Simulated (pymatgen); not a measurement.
# Zn₂P₂O₇ seen with X-rays and with neutrons

Zn₂P₂O₇ in the monoclinic space group C2/m, with a = 6.653 Å, b = 8.389 Å, c = 4.558 Å and β = 104.7° (computed by DFT). Both patterns were computed from this one structure by kinematic theory, for Cu Kα₁ radiation (1.5406 Å) and neutrons of 2.41 Å (nuclear scattering alone). The axis Q = 4π sin θ/λ doesn’t depend on the wavelength, so lines of the same planes stand at the same place.

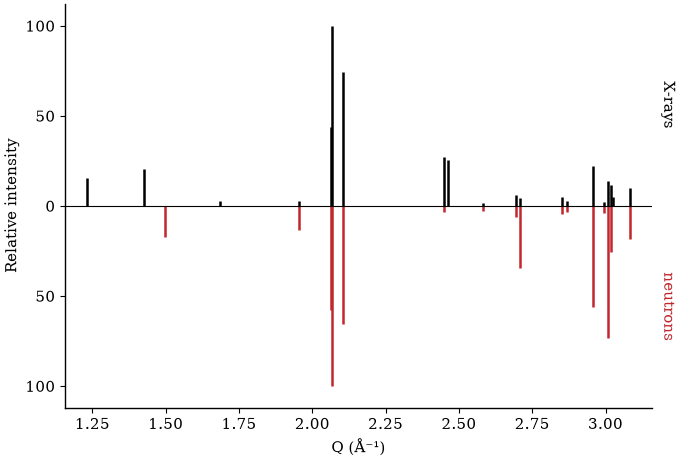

(021), at d = 3.039 Å, is the strongest line with both in the range shown. (311̄) goes from 14 % with X-rays to 73 % with neutrons. X-rays scatter from electrons, so Zn with 30 of them outweighs O with 8, and the atoms' scattering falls off towards high Q. Neutrons scatter from nuclei, without such a fall-off, and with scattering lengths that have nothing to do with the number of electrons: 5.7 fm for Zn, 5.1 fm for P and 5.8 fm for O. The X-ray pattern was computed with B factors of 1.0 to 1.6 Å², the neutron pattern with B factors of 0.6 to 0.7 Å². Both patterns are scaled to their strongest line in the range shown; lines under about 2 % are missing. Whether Zn₂P₂O₇ takes this structure at room conditions isn't tested here.

Run times and hardware (pymatgen, Zn2P2O7), all on 1 thread of Arm Neoverse V1, shared host:

| run | wall time |
| --- | --- |
| X-ray powder pattern | 1.5 s |
| neutron powder pattern | 1.5 s |
